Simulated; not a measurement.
# Series on Al2O3, by density

How do energy, pressure, forces, levels, charges and cost follow the density?

Computed with an electronic-structure code: Kohn-Sham DFT, PBE, PAW (set soft_2). Every run is a single point, with the atoms held where the recipe put them (cutoff of the plane-wave runs 420 eV, fixed occupations).

First member: 155 atoms (62 Al, 93 O) placed at random at 2.7 g/cm³, melted at 5000 K for 10 ps at fixed volume with the Morse and Coulomb pair potential with partial charges (Pedone, Malavasi, Menziani, Cormack and Segre, J. Phys. Chem. B 110, 11780 (2006)). Quenched from 5000 K to 300 K at 20 K/ps and fixed volume, held 5 ps, then minimised at fixed cell.

Last member: 155 atoms (62 Al, 93 O) placed at random at 3.6 g/cm³, melted at 5000 K for 10 ps at fixed volume with the Morse and Coulomb pair potential with partial charges (Pedone, Malavasi, Menziani, Cormack and Segre, J. Phys. Chem. B 110, 11780 (2006)). Quenched from 5000 K to 300 K at 20 K/ps and fixed volume, held 5 ps, then minimised at fixed cell.

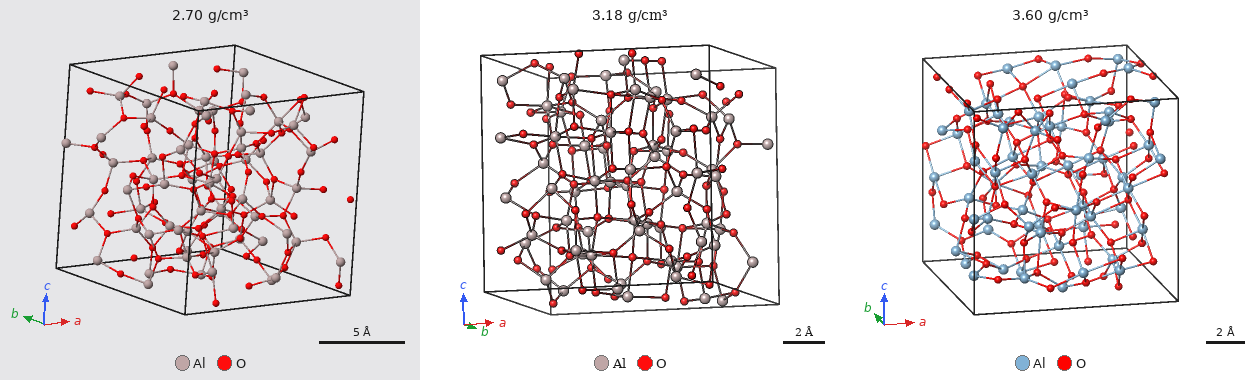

Three members of the series, labelled by density. Bonds to atoms that aren't drawn are left out. Some periodic images of atoms are drawn too.

The members:

```csv
density (g/cm³),reduced formula,atoms,valence electrons,k-mesh,basis,density (g/cm³)
2.699,Al2O3,155,744,1×1×1,plane waves,2.70
2.849,Al2O3,155,744,1×1×1,plane waves,2.85
2.999,Al2O3,155,744,1×1×1,plane waves,3.00
3.179,Al2O3,155,744,1×1×1,plane waves,3.18
3.359,Al2O3,155,744,1×1×1,plane waves,3.36
3.599,Al2O3,155,744,1×1×1,plane waves,3.60
```

Each cell is one sample from a classical run, so sample-to-sample scatter enters every column.

The input of the first member, without its atom lines; other members have their own cell and atoms, and may differ in mesh, basis and outputs:

```yaml
crystal:
  lattice:
    - [12.4819, 0.0, 0.0]
    - [0.0, 12.4819, 0.0]
    - [0.0, 0.0, 12.4819]
  atoms:
    [... 155 lines ...]
kpoints:
  mp_grid: { grid: [1, 1, 1] }
hamiltonian:
  xc: pbe
scf:
  occupations: { method: fixed }
output:
  forces: true
  stress: true
  populations: true
  dos:
    method: { smearing: { sigma: 0.08 } }
    de: 0.1
    projected: { site_lists: { Al: [Al], O: [O] } }
  eigenvalues: true
  write_density: true
  write_potential: true
  volumetric_format: npy
```

Predict the trends along the series.

Results; charges are mean Löwdin charges in e:

```csv
density (g/cm³),energy less the first member's (meV/atom),pressure (GPa),r.m.s. force (eV/Å),gap (eV),q(Al),q(O)
2.699,0.0,1.60,0.378,2.90,+1.38,-0.85
2.849,-6.4,3.44,0.373,3.10,+1.37,-0.85
2.999,3.3,3.48,0.422,3.14,+1.36,-0.84
3.179,-40.9,-3.16,0.409,3.16,+1.33,-0.82
3.359,-18.4,1.65,0.407,3.58,+1.34,-0.83
3.599,-12.7,5.59,0.406,3.94,+1.32,-0.82
```

The gap is that between the highest filled and lowest empty Kohn-Sham level on the run's k-points; tail or defect levels can set it, and semilocal functionals tend to put gaps under measured ones. Atoms aren't relaxed at this level, so pressure against density here is no equation of state. The projection misses up to 0.041 e an atom, so the charges add up to more than the cell's charge.

Bonds in each cell, which the recipe sets and DFT didn't move; cutoffs follow each cell's own g(r) within set bounds (mean length in Å, and neighbours of the second kind about the first):

```csv
density (g/cm³),Al-O length,Al-O count
2.699,1.794,4.07
2.849,1.801,4.16
2.999,1.821,4.31
3.179,1.886,4.77
3.359,1.847,4.47
3.599,1.905,5.18
```

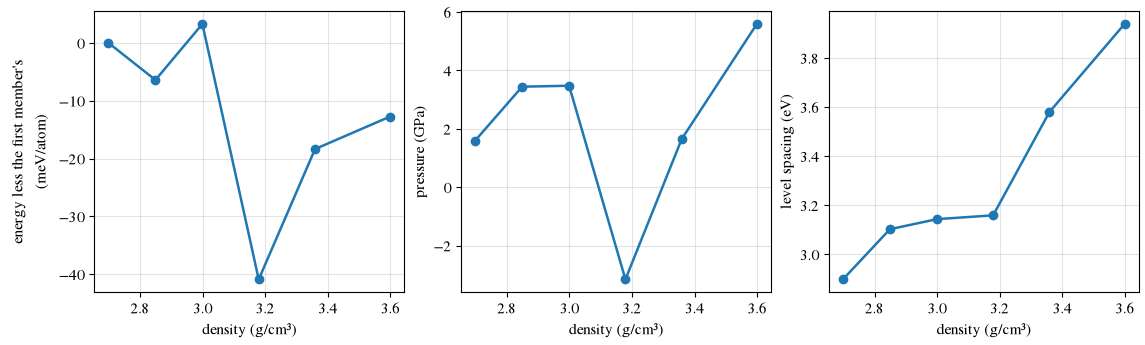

Results against density.

Cost on 8 threads of Arm Neoverse V2, shared host:

```csv
density (g/cm³),atoms,basis,k-mesh,SCF cycles,time,host memory (GiB)
2.699,155,plane waves,1×1×1,9,23 s,2.8
2.849,155,plane waves,1×1×1,9,23 s,2.7
2.999,155,plane waves,1×1×1,9,22 s,2.5
3.179,155,plane waves,1×1×1,10,21 s,2.4
3.359,155,plane waves,1×1×1,9,20 s,2.3
3.599,155,plane waves,1×1×1,9,18 s,2.2
```

Times include the outputs that each run asked for, on hosts shared with other jobs.

What the series shows: The energy against the first member is lowest at 3.18 g/cm³ (-40.9 meV/atom) and highest at 3.00 g/cm³ (3.3 meV/atom); each member is a single configuration. The gap goes steadily from 2.9 eV at 2.70 to 3.94 eV at 3.60 g/cm³; in single samples it varies with the configuration. The mean charge on Al is lowest at 3.60 g/cm³ (+1.32 e) and highest at 2.70 g/cm³ (+1.38 e), falling overall but not at every step. The pressure is lowest at 3.18 g/cm³ (-3.2 GPa) and highest at 3.60 g/cm³ (5.6 GPa), with no steady trend. The cells at 3.18, 3.36 and 3.60 g/cm³ partly crystallised in the classical run, so the series mixes kinds of structure.

Caveats: The quench rate of 20 K/ps is many orders above laboratory rates, so the cell is likely richer in defects and strain than a real sample. The network of bonds at the start is that of the classical potential that made the cell, and needn't be the one that DFT or experiment would give. The cells aren't relaxed by DFT, which could reorder their energies.

[Logs are printed without paths, hosts, clocks, repeated set-up lines and the standing remarks that a program may print on its own settings, such as how far it seeks lower states.]

[Hosts, paths, dates, database ids (printed as entryN), source tags and the programs' standing remarks are cut or masked in the printed files.]
